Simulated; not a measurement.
## Ti₆Al₆CO: single-point calculation (part 1 of 2)

System: Ti₆Al₆CO (slab, 14 atoms in the cell).
Method: DFT PBE+D3(BJ), scalar-relativistic, plane waves, PAW, PAW set soft_1, no spin polarisation.

The structure derives from an entry of the Crystallography Open Database. Figures and captions count atoms from 1; the log counts them from 0 in places.

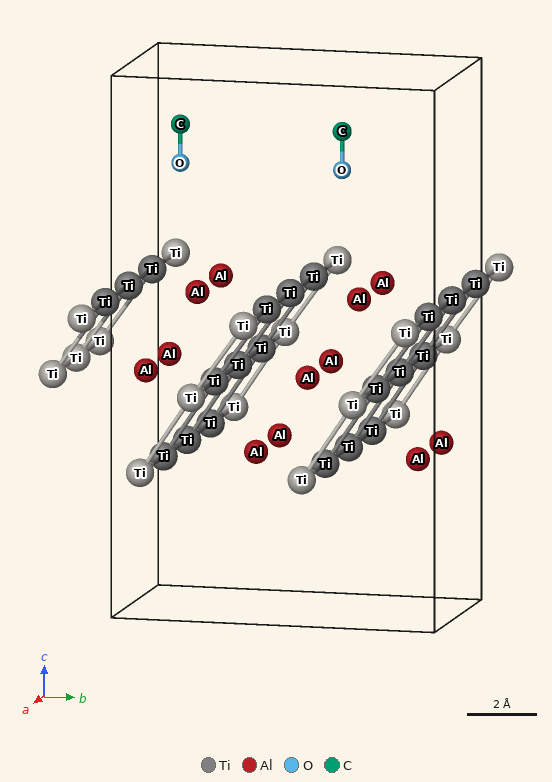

The input geometry (ball-and-stick view of the 1 × 2 repeat of the cell, with the vacuum cut short, seen slightly off an axis; neighbours outside the cell are drawn fainter).

Input file:
```yaml
crystal:
  lattice:
    - [5.5640821095, 0.0, 0.0]
    - [0.0, 4.8847198225, 0.0]
    - [0.0, 0.0, 23.7242850386]
  atoms:
    - { symbol: Ti, position: [0.0, 0.3243752816, 0.1686036057] }
    - { symbol: Ti, position: [0.5, 0.3243752816, 0.1686036057] }
    - { symbol: Al, position: [0.25, 0.8243752816, 0.1686036057] }
    - { symbol: Al, position: [0.75, 0.8243752816, 0.1686036057] }
    - { symbol: Ti, position: [0.0, 0.6397042922, 0.2654835152] }
    - { symbol: Ti, position: [0.5, 0.6397042922, 0.2654835152] }
    - { symbol: Al, position: [0.25, 0.1422936993, 0.2644467] }
    - { symbol: Al, position: [0.75, 0.1422936993, 0.2644467] }
    - { symbol: Ti, position: [0.0, 0.9635566543, 0.3586694966] }
    - { symbol: Ti, position: [0.5, 0.9635566543, 0.3586694966] }
    - { symbol: Al, position: [0.25, 0.4605914795, 0.3656289336] }
    - { symbol: Al, position: [0.75, 0.4605914795, 0.3656289336] }
    - { symbol: O, position: [0.25, 1.2105914795, 0.5047269083] }
    - { symbol: C, position: [0.25, 1.2105914795, 0.5532004449] }
basis:
  ecutwfc: 420
kpoints:
  mp_grid: { grid: [5, 6, 1] }
hamiltonian:
  xc: pbe
  pseudopotentials: { kind: paw, paw: { folder: soft_1 } }
  dispersion: d3bj
scf:
  occupations: { method: gaussian, width: 0.1 }
output:
  forces: true
  eigenvalues: true
  write_density: true
  write_potential: true
  elf: true
  volumetric_format: npy
efield:
  axis: 3
  dipole_correction: true
  ramp_width: 0.04
```

Run on 4 threads of Arm Neoverse V2, 24 GiB of memory available, shared host.

Run as:
```bash
dft run input.yaml --threads 4 --pin off --max-ram 12288MiB --backend cpu --events-out ev --progress --plain --runs-dir out
```

Output:
```
Engine: dft, aarch64-unknown-linux-gnu
Pseudopotentials: kind: paw
Pseudopotential: Ti, paw, valence charge 12, recommended cutoff 420 eV (normal), [file]
Pseudopotential: Al, paw, valence charge 3, recommended cutoff 420 eV (normal), [file]
Pseudopotential: O, paw, valence charge 6, recommended cutoff 420 eV (normal), [file]
Pseudopotential: C, paw, valence charge 4, recommended cutoff 420 eV (normal), [file]
Functional definition: PBE
  parameter kappa = 0.804
  parameter beta = 0.06672455060314922
  exchange = pbe_x(kappa = kappa, mu = beta*pi^2/3)
  correlation = pbe_c(beta = beta)
Crystal: 14 atoms, lattice volume = 644.802 Å³
Basis set: ecut = 420 eV, 12625 PW (Γ), exchange–correlation on 80×72×320 points (8 copies of the dense FFT grid, shifted against one another)
Bands: 64, of which v1, the nominal top of the filled ones, is band 50 counted from 1 (49 counted from 0)
Symmetry: 2 space group operations
Space group: Pm (ITA 6), of the structure as read, at distance tolerance 8.6e-5 Å
k-points: 12 of 30 (time reversal used)
Non-local potential: Ti, projectors of the file, l = 0: 3, l = 1: 2, l = 2: 3, l = 3: 1
Non-local potential: Al, projectors of the file, l = 0: 2, l = 1: 2, l = 2: 1
Non-local potential: O, projectors of the file, l = 0: 2, l = 1: 2, l = 2: 1
Non-local potential: C, projectors of the file, l = 0: 2, l = 1: 2, l = 2: 1
PAW form: soft (Blöchl's): semilocal exchange-correlation on the pseudo side does not see the compensation charge
PAW one-centre angular grid: Ti, 590 points (default); XC on 64 Gauss nodes
PAW one-centre angular grid: Al, 110 points (default); XC on 64 Gauss nodes
PAW one-centre angular grid: O, 110 points (default); XC on 64 Gauss nodes
PAW one-centre angular grid: C, 110 points (default); XC on 64 Gauss nodes
Initial wavefunctions: pseudopotential atomic-orbital guess
Functional: x = pbe(κ = 0.804, μ = 0.2195149727645171), c = pbe(β = 0.06672455060314922)
SCF iter   1: F=—  HF=-19049.885089 eV  |F-HF|=—  |Δ(HF+E_count)|=         —  Δρ=4.25e-2  dr2=5.68e1  ethr=3.10e-3  p=-0.000 e·Å  D=-8.28e-7 V/Å  ΔV_dip=0.00 eV  dr2_dipole=4.55e-2  V_vac-E_F(+/−)=7.80/7.80 eV  ⟨swp⟩=8.1  Hψ=3942  notcnv=0
efield: sawtooth ramp at fractional position 0.8409 (placed from the atoms, in the widest stretch of the axis that holds none; the zero of the levels goes with the place), width 0.0400; the density the first Hamiltonian is built on has a dipole p = -0.000 e·Å; the dipole correction subtracts the counter field D = -8.28e-7 V/Å, which shifts the + side's vacuum level by +0.00 eV against the − side's; the planar-averaged density in the ramp window peaks in size at 9.9e-7 e/Å³
preconditioner: auto → LDOS  [metal: Δε(μ)=0.021 eV  Ē_g=4.474 eV  σ=0.100 eV  W_gap=0.12  n_scr=90 (ndim 8)  ℏωp=10.3 eV  f_vac=0.537  D(μ)=8.70/eV (n_scr^D=42)  β→1.0]
SCF iter   2: F=—  HF=-19048.016179 eV  |F-HF|=—  |Δ(HF+E_count)|=    1.87e0  Δρ=5.73e-2  dr2=6.43e1  ethr=3.10e-3  p=0.162 e·Å  D=4.55e-2 V/Å  ΔV_dip=-1.08 eV  dr2_dipole=1.55e-2  V_vac-E_F(+/−)=1.87/2.95 eV  ⟨swp⟩=7.7  Hψ=2417  notcnv=0  defer=57
SCF iter   3: F=—  HF=-19042.910303 eV  |F-HF|=—  |Δ(HF+E_count)|=    5.11e0  Δρ=1.50e-2  dr2=1.80e0  ethr=3.10e-3  p=-0.049 e·Å  D=-1.36e-2 V/Å  ΔV_dip=0.32 eV  dr2_dipole=4.11e-3  V_vac-E_F(+/−)=5.23/4.91 eV  ⟨swp⟩=4.6  Hψ=2054  notcnv=0  defer=57
SCF iter   4: F=—  HF=-19042.715507 eV  |F-HF|=—  |Δ(HF+E_count)|=   1.95e-1  Δρ=5.24e-3  dr2=3.84e-1  ethr=1.80e-3  p=-0.001 e·Å  D=-1.75e-4 V/Å  ΔV_dip=0.00 eV  dr2_dipole=1.83e-2  V_vac-E_F(+/−)=4.70/4.70 eV  ⟨swp⟩=3.0  Hψ=1407  notcnv=0  defer=58
SCF iter   5: F=—  HF=-19042.701471 eV  |F-HF|=—  |Δ(HF+E_count)|=   1.40e-2  Δρ=3.22e-3  dr2=1.54e-1  ethr=3.84e-4  p=-0.030 e·Å  D=-8.46e-3 V/Å  ΔV_dip=0.20 eV  dr2_dipole=8.38e-4  V_vac-E_F(+/−)=4.44/4.24 eV  ⟨swp⟩=2.5  Hψ=1195  notcnv=0  defer=58
SCF iter   6: F=—  HF=-19042.701268 eV  |F-HF|=—  |Δ(HF+E_count)|=   2.04e-4  Δρ=1.32e-3  dr2=2.54e-2  ethr=1.54e-4  p=-0.024 e·Å  D=-6.79e-3 V/Å  ΔV_dip=0.16 eV  dr2_dipole=1.24e-4  V_vac-E_F(+/−)=4.37/4.21 eV  ⟨swp⟩=2.0  Hψ=879  notcnv=0  defer=58
SCF iter   7: F=—  HF=-19042.704730 eV  |F-HF|=—  |Δ(HF+E_count)|=   3.46e-3  Δρ=4.68e-4  dr2=2.42e-3  ethr=2.54e-5  p=-0.026 e·Å  D=-7.42e-3 V/Å  ΔV_dip=0.18 eV  dr2_dipole=1.74e-4  V_vac-E_F(+/−)=4.36/4.19 eV  ⟨swp⟩=1.9  Hψ=934  notcnv=0  defer=58
SCF iter   8: F=—  HF=-19042.705587 eV  |F-HF|=—  |Δ(HF+E_count)|=   8.57e-4  Δρ=1.43e-4  dr2=1.76e-4  ethr=2.42e-6  p=-0.027 e·Å  D=-7.56e-3 V/Å  ΔV_dip=0.18 eV  dr2_dipole=1.21e-6  V_vac-E_F(+/−)=4.36/4.18 eV  ⟨swp⟩=2.1  Hψ=1047  notcnv=0  defer=58
SCF iter   9: F=—  HF=-19042.705687 eV  |F-HF|=—  |Δ(HF+E_count)|=   9.98e-5  Δρ=4.25e-5  dr2=7.25e-6  ethr=1.76e-7  p=-0.027 e·Å  D=-7.46e-3 V/Å  ΔV_dip=0.18 eV  dr2_dipole=9.13e-8  V_vac-E_F(+/−)=4.36/4.18 eV  ⟨swp⟩=2.1  Hψ=1065  notcnv=0  defer=58
SCF iter  10: F=—  HF=-19042.705394 eV  |F-HF|=—  |Δ(HF+E_count)|=   2.92e-4  Δρ=1.46e-5  dr2=1.43e-6  ethr=7.25e-9  p=-0.026 e·Å  D=-7.36e-3 V/Å  ΔV_dip=0.17 eV  dr2_dipole=5.03e-9  V_vac-E_F(+/−)=4.35/4.18 eV  ⟨swp⟩=2.8  Hψ=1339  notcnv=0  defer=58
SCF iter  11: F=—  HF=-19042.705397 eV  |F-HF|=—  |Δ(HF+E_count)|=   2.35e-6  Δρ=5.38e-6  dr2=1.43e-7  ethr=1.43e-9  p=-0.026 e·Å  D=-7.35e-3 V/Å  ΔV_dip=0.17 eV  dr2_dipole=1.06e-8  V_vac-E_F(+/−)=4.35/4.18 eV  ⟨swp⟩=2.6  Hψ=1350  notcnv=0  defer=58
SCF iter  12: F=-19042.705397 eV  HF=-19042.705397 eV  |F-HF|=8.95e-8  |Δ(HF+E_count)|=   4.77e-7  Δρ=2.60e-6  dr2=4.33e-8  ethr=1.00e-10  p=-0.026 e·Å  D=-7.33e-3 V/Å  ΔV_dip=0.17 eV  dr2_dipole=1.79e-9  V_vac-E_F(+/−)=4.35/4.18 eV  ⟨swp⟩=54.4  Hψ=7787  notcnv=0
SCF 1 converged in 12 iterations: F = -19042.705397 eV  dr2 = 4.33e-8
  greatest PAW one-centre occupation: 0.999 electrons in one spin orbital (limit 2), on the Ti atom at site 9 (counted from 0), in its partial waves of l = 0
```

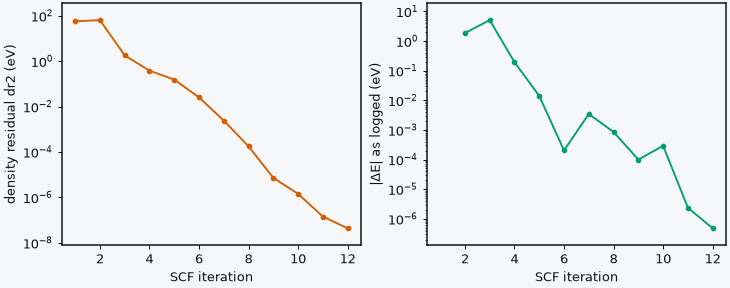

Convergence of the self-consistent field: density residual dr2 and size of the energy change against the SCF iteration. The residual falls almost steadily, with no more than small rises.

```
WARN: The output density's exchange-correlation potential varies sharply where the density is thin. Do not read a vacuum level from v_tot or v_xc, or from such a field of the output density. On a cell that repeats whose density bears no net charge and no dipole along the vacuum's axis use v_es (v_loc + v_h of the components); under efield.dipole_correction with no amplitude use v_es + v_field, which holds any external_charges[].barrier, or the levels of the report's work_function block, which leave it out; under a non-zero efield.amplitude the vacuum is tilted and has no level; on a cell that repeats and bears such a dipole with no correction it is tilted too, and efield.dipole_correction with no amplitude gives each side of its ramp a level where efield: is served; in a cell that repeats whose density bears a net charge (total_charge, or a fill off its count) it is curved and has none; of a slab under crystal.periodic whose density bears no net charge use v_es, which has a level on each side, short of where the two are joined; of another it falls or rises all the way out and has none; of a slab beside external_charges read slab_vacuum_level instead, which it has where they leave it neutral. The grid or the basis barely resolves most such structure, and the values can differ between equally converged runs; as a rule a tighter scf.convergence.dr2_threshold does not remove it. Where the density itself ripples (under the LDA too) a higher basis.ecutwfc lessens it. The files hold the spikes' plane waves up to the density's cutoff. Files: v_tot_of_output_density and the like, and their columns of v_z.tsv (output.write_potential); v_xc_of_output_density and the like, and their columns of v_comp_z.tsv (output.write_potential_components). Measured: with its Gaussian average of σ = 0.25 Å subtracted twice, the exchange-correlation potential is over 0.1 eV at 2665 of the grid points where the equally averaged density (valence and model cores) is under 1e-3 e/Å³, and 1.68 eV at the most among them, at an averaged density of 6.1e-4 e/Å³. The input density's (outcome.potential() and, of a run that writes arrays, v_tot and v_xc) is over 0.1 eV, so measured, at 2932 points of its own thin density, 1.68 eV at the most. See output.write_potential in the manual, Limitations
SCF converged after 12 iterations
Free energy (F): -19042.705397 eV
Harris-Foulkes:  -19042.705397 eV  (|F-HF|=8.95e-8)
Internal energy: -19042.634466 eV  (E = F + TS)
E sigma→0 (E₀):  -19042.669932 eV
Entropy (-TS):   -0.070931 eV (-5.067 meV/atom)
Fermi energy:    0.750183 eV
Dipole field:    D = -0.007366 V/Å  (p = -0.026248 e·Å, saw-weighted, corrected)
Work function:   Φ+ = 4.3528 eV   Φ− = 4.1781 eV
Levels:          The Fermi level and band energies are counted from a zero that moves with the ramp; work functions are not
```

The PBE+D3(BJ) single point behind this (14 atoms in its input) took 21 s on 4 threads of Arm Neoverse V2. The machine was shared, and the program was a development build.
